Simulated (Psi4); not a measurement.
# CBr2F2 (dibromodifluoromethane) at HF/3-21G

Aim: the vertical singlet–triplet gap of CBr2F2 (dibromodifluoromethane) at HF/3-21G, from 2 runs. Input form: a Python script.

The results are computed with Psi4 1.11.

1 further run of the same task is left out (it didn't finish).

**The experiment to reproduce.**

From NIST CCCBDB, for the gas: dipole moment 0.66 D.

The results are compared with them further down.

### 1 Starting point

The species is CBr2F2 (5 atoms), meant as a singlet with charge 0. As SMILES, `FC(F)(Br)Br`. The coordinates come from a PBE0-D4/def2-TZVP relaxation.

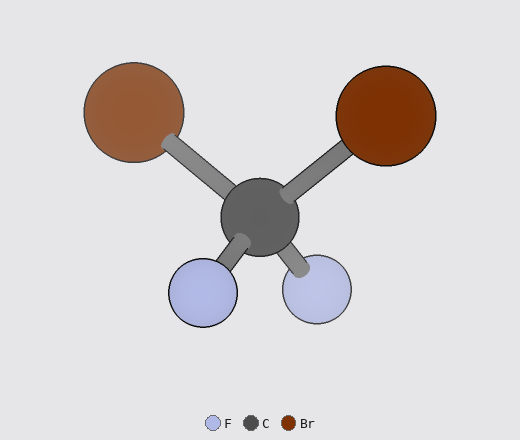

Viewed from a chosen angle; fluorine light blue, carbon dark grey, bromine brown.

### 2 The energy at HF/3-21G

The input, calc.py:

```python
import psi4

psi4.set_memory('1600 MB')
psi4.set_num_threads(1)
psi4.set_output_file('cbr2f2.out', False)

molecule = psi4.geometry("""
F
C 1 1.324168
F 2 1.324198 1 108.13847
Br 2 1.933268 1 109.22914 3 118.76606
Br 2 1.933222 1 109.22729 3 -118.76873
units angstrom
symmetry c1
no_reorient
no_com
""")

psi4.set_options({
    'basis': '3-21G',
    'puream': True,
    'e_convergence': 1e-09,
    'd_convergence': 1e-08,
    'scf_type': 'pk',
})

energy_value, wavefunction = psi4.energy('hf', return_wfn=True)
psi4.oeprop(wavefunction, 'LOWDIN_CHARGES', 'DIPOLE', 'MULLIKEN_CHARGES')
print(f'total energy {energy_value:.8f} hartree = {energy_value * 27.211386:.5f} eV')
```

Command:

```console
$ python calc.py
```

cbr2f2.out:

```text
[...]
  Running in c1 symmetry.
[...]
  Nuclear repulsion =  629.560193516965683
[...]
  Multiplicity = 1
[...]
  Nalpha       = 47
  Nbeta        = 47
[...]
    Number of basis functions: 71
[...]
   @RHF iter   1: -5355.19067699600237   -3.03896e+00   1.07142e-02 DIIS/ADIIS
[...]
   @RHF iter  11: -5355.51607538761709   -3.63798e-12   3.17411e-09 DIIS
[...]
    Orbital Energies [Eh]
    ---------------------
    Doubly Occupied:
       1A   -486.815966     2A   -486.815850     3A    -64.824901
       4A    -64.824775     5A    -58.013349     6A    -58.013202
       7A    -58.011179     8A    -58.011128     9A    -58.011033
      10A    -58.010992    11A    -26.234365    12A    -26.233722
      13A    -11.485401    14A     -9.818247    15A     -9.818237
      16A     -7.400916    17A     -7.400910    18A     -7.388710
      19A     -7.388704    20A     -7.388689    21A     -7.388683
      22A     -3.131346    23A     -3.130426    24A     -3.126051
      25A     -3.125380    26A     -3.125107    27A     -3.124729
      28A     -3.111748    29A     -3.111744    30A     -3.111740
      31A     -3.111738    32A     -1.731440    33A     -1.654326
      34A     -1.126544    35A     -1.047873    36A     -0.907199
[...]
  @RHF Final Energy: -5355.51607538761709
   => Energetics <=
    Nuclear Repulsion Energy =            629.5601935169656826
    One-Electron Energy =               -8722.9640221906665829
    Two-Electron Energy =                2737.8877532860847168
    Total Energy =                      -5355.5160753876170929
[...]
 Multipole Moments:
 ------------------------------------------------------------------------------------
     Multipole            Electronic (a.u.)      Nuclear  (a.u.)        Total (a.u.)
 ------------------------------------------------------------------------------------
 L = 1.  Multiply by 2.5417464519 to convert [e a0] to [Debye]
 Dipole X            :          0.0000196           -0.0000799           -0.0000603
 Dipole Y            :          3.6006151           -3.2714313            0.3291838
 Dipole Z            :          2.6093957           -2.3708944            0.2385013
 Magnitude           :                                                    0.4065032
[...]
  Mulliken Charges: (a.u.)
   Center  Symbol    Alpha    Beta     Spin     Total
       1     F     4.67540  4.67540  0.00000 -0.35080
       2     C     2.85551  2.85551  0.00000  0.28898
       3     F     4.67541  4.67541  0.00000 -0.35081
       4    BR    17.39685 17.39685  0.00000  0.20630
       5    BR    17.39683 17.39683  0.00000  0.20634
   Total alpha = 47.00000, Total beta = 47.00000, Total charge = -0.00000
  Lowdin Charges: (a.u.)
   Center  Symbol    Alpha    Beta     Spin     Total
       1     F     4.58274  4.58274  0.00000 -0.16549
[...]
```

On the terminal:

```text
total energy -5355.51607539 hartree = -145731.01516 eV
```

Wall time 2.4 s (1 thread of Intel Xeon Platinum 8259CL at 2.50GHz (Skylake/Cascade Lake), shared host); peak memory 0.24 GiB.

### 3 The triplet: energy and forces at UHF/3-21G

The input, cbr2f2.xyz:

```xyz
5
CBr2F2
F     -0.970400    -0.113400     0.986300
C      0.004800    -0.087600     0.090900
F      0.914800    -0.981400     0.446600
Br    -0.709300    -0.561200    -1.642100
Br     0.810000     1.669900     0.077000
```

The input, run.py:

```python
import psi4

psi4.set_memory('1600 MB')
psi4.set_num_threads(1)
psi4.set_output_file('output.dat', False)

with open('cbr2f2.xyz') as f:
    atoms = ''.join(f.readlines()[2:])
m = psi4.geometry('0 3\n' + atoms + 'symmetry c1')

psi4.set_options({
    'reference': 'uhf',
    'puream': True,
    'e_convergence': 1e-09,
    'd_convergence': 1e-08,
    'scf_type': 'pk',
    'maxiter': 200,
})

result, w = psi4.gradient('scf/3-21G', return_wfn=True)
print('gradient / Eh bohr^-1')
print(result.np.round(6))
print(f'energy = {w.energy():.10f} Eh')
```

Command:

```console
$ python run.py
```

output.dat, cut to the lines that bear on the results:

```text
[...]
  Running in c1 symmetry.
[...]
  Nuclear repulsion =  629.560197423438240
[...]
  Multiplicity = 3
[...]
  Nalpha       = 48
  Nbeta        = 46
[...]
    Number of basis functions: 71
[...]
   @UHF iter   1: -5355.15831195228657   -3.00660e+00   8.39322e-03 ADIIS/DIIS
[...]
   @UHF iter  18: -5355.32591009333828    9.09495e-13   4.50732e-09 DIIS
[...]
   @S^2 Observed:                2.016099587E+00
[...]
  @UHF Final Energy: -5355.32591009333828
   => Energetics <=
    Nuclear Repulsion Energy =            629.5601974234382396
    One-Electron Energy =               -8722.7374962755238812
    Two-Electron Energy =                2737.8513887587478166
    Total Energy =                      -5355.3259100933382797
  UHF NO Occupations:
  HONO-2 :   46  A 1.9964761
  HONO-1 :   47  A 1.0000000
[...]
 Multipole Moments:
 ------------------------------------------------------------------------------------
     Multipole            Electronic (a.u.)      Nuclear  (a.u.)        Total (a.u.)
 ------------------------------------------------------------------------------------
 L = 1.  Multiply by 2.5417464519 to convert [e a0] to [Debye]
 Dipole X            :          0.1816580           -0.1695889            0.0120691
 Dipole Y            :          2.5586314           -2.3906191            0.1680123
 Dipole Z            :         -3.4804815            3.2526270           -0.2278545
 Magnitude           :                                                    0.2833575
[...]
  -Total Gradient:
     Atom            X                  Y                   Z
    ------   -----------------  -----------------  -----------------
       1        0.018172543211     0.005076948617    -0.022647027954
       2        0.004211979954     0.059447273512    -0.080826284824
       3       -0.016309908154     0.020938661821    -0.012768365487
       4        0.040924174973     0.021826867111     0.107853634557
       5       -0.046998790004    -0.107289750845     0.008388044189
[...]
```

Standard output:

```text
gradient / Eh bohr^-1
[[ 0.018173  0.005077 -0.022647]
 [ 0.004212  0.059447 -0.080826]
 [-0.01631   0.020939 -0.012768]
 [ 0.040924  0.021827  0.107854]
 [-0.046999 -0.10729   0.008388]]
energy = -5355.3259100933 Eh
```

Run time: 4.5 s. Hardware: 1 thread of Intel Xeon Platinum 8259CL at 2.50GHz (Skylake/Cascade Lake), shared host; peak memory 0.24 GiB.

### 4 What came out

Level: HF/3-21G.

| quantity | value |
| --- | --- |
| singlet: total energy | -5355.51608 Eh |
| singlet: dipole moment | 1.03 D |
| singlet: HOMO energy | -11.46 eV |
| singlet: LUMO energy | 2.26 eV |
| singlet: HOMO–LUMO gap | 13.72 eV |
| triplet: total energy | -5355.32591 Eh |
| triplet: dipole moment | 0.72 D |
| triplet: HOMO energy (highest over α and β) | -6.68 eV |
| triplet: LUMO energy (lowest over α and β) | -3.32 eV |
| triplet: ⟨S²⟩ | 2.016 |
| triplet: largest force on an atom | 6.039 eV/Å |
| vertical energy of the triplet above the singlet | 5.175 eV |

At this shape the triplet lies 5.17 eV (499 kJ/mol) above the singlet. At HF/3-21G: Experiment gives 0.66 D for the dipole moment (NIST CCCBDB), so the computed value is 0.37 D (57 %) too high.
